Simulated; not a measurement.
# Estimating the time of G0W0 from the size of the problem

Aim: a rule of thumb for the cost of G0W0 on one kind of machine.

Gaps and energies not marked as measured are computed: unnamed code, G0W0 at full frequency, plane waves, PAW.

In doubt: masses and optical values from hybrid runs of this build are listed as unsure (in some of the runs), which bears on the screening that GW takes from such a start.

**1. The runs**

All ran on 1 × NVIDIA GB200 (shared by 2 runs) with 24 threads of Arm Neoverse V2, shared host. The work measure is filled bands × summed bands × irreducible k × q points × (plane waves + screening plane waves² / 50), a rough count of the transforms and matrix updates.

| crystal | atoms | start | mesh | irreducible k | filled | summed | plane waves | screening waves | log10 work | time | memory (GiB) |
| --- | --- | --- | --- | --- | --- | --- | --- | --- | --- | --- | --- |
| SnWO4 (Pnna) | 24 | r2SCAN | 2×2×2 | 8 | 104 | 558 | 8317 | 461 | 10.67 | 8.6 s | 3.4 |
| Sn2S3 (Ottemannite) | 20 | r2SCAN | 2×4×2 | 12 | 92 | 240 | 11863 | 151 | 10.72 | 10.7 s | 3.3 |
| P2Ir (P2_1/c) | 12 | LDA | 4×2×4 | 20 | 54 | 445 | 3599 | 399 | 11.02 | 10.7 s | 2.4 |
| CaSnO3 (Megawite) | 20 | LDA | 2×2×2 | 8 | 84 | 1018 | 4871 | 943 | 11.09 | 11.5 s | 2.9 |
| PPbS3 (P2_1/c) | 20 | LDA | 2×2×2 | 8 | 74 | 998 | 9317 | 927 | 11.10 | 15.9 s | 3.7 |
| CrPbO4 (Crocoite) | 24 | LDA, hard PAW | 2×2×2 | 8 | 120 | 547 | 22609 | 431 | 11.04 | 15.9 s | 4.4 |
| SbSI (Pna2_1) | 12 | LDA, hard PAW | 2×2×4 | 12 | 88 | 516 | 10915 | 443 | 11.11 | 19.9 s | 3.4 |
| LaVO4 (P2_1/c) | 24 | r2SCAN | 2×2×2 | 8 | 96 | 1091 | 8465 | 987 | 11.27 | 21.5 s | 5.2 |
| Sr2Ta2O7 (Cmcm) | 22 | LDA | 4×4×2 | 14 | 88 | 517 | 6073 | 427 | 11.30 | 29.2 s | 2.8 |
| CaTiO3 (Perovskite) | 20 | LDA | 4×2×4 | 18 | 80 | 1012 | 4351 | 923 | 12.00 | 46.3 s | 5.0 |
| Sr2Ta2O7 (Cmcm) | 22 | LDA, hard PAW | 4×4×2 | 14 | 116 | 545 | 19921 | 427 | 11.82 | 80.4 s | 6.4 |

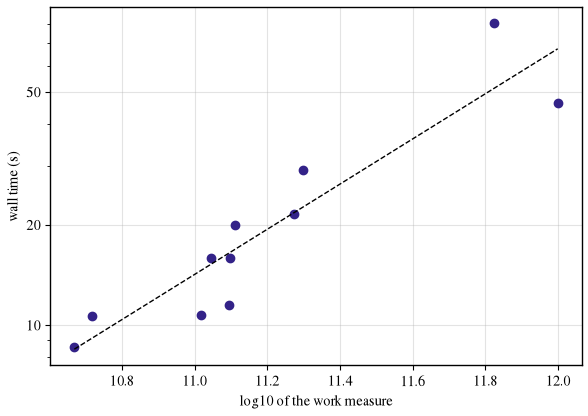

Wall time against the work measure.

A straight line through these points gives log10(time in s) = 0.68 × log10(work) −6.30, with a scatter of a factor of 1.3.

**2. A new case**

Sr2Ta2O7 (Cmcm): 22 atoms, start LDA, 4×4×2 mesh with 14 irreducible points, 88 filled and 1012 summed bands, 6073 plane waves, 925 in the screening.

Q: How long should it take?

Its work measure is 10^11.97, for which the line gives 64 s. It took 65 s, within the scatter.

**3. Outcome**

```
fitted power   : 0.68
scatter        : a factor of 1.3
range of times : 8.6 s to 80 s
```

What this shows: Time grows as the power 0.68 of the work measure, with a scatter of a factor of 1.3. A power well under one suggests that fixed costs and idle hardware weigh on the small runs, or that the measure overcounts the large ones. No start is a hybrid. The hardware was shared, which accounts for part of the scatter.

[Logs are printed without paths, hosts, clocks, repeated set-up lines and the standing remarks that a program may print on its own settings, such as how far it seeks lower states.]

[Hosts, paths, dates, database ids (printed as entryN), source tags and the programs' standing remarks are cut or masked in the printed files.]
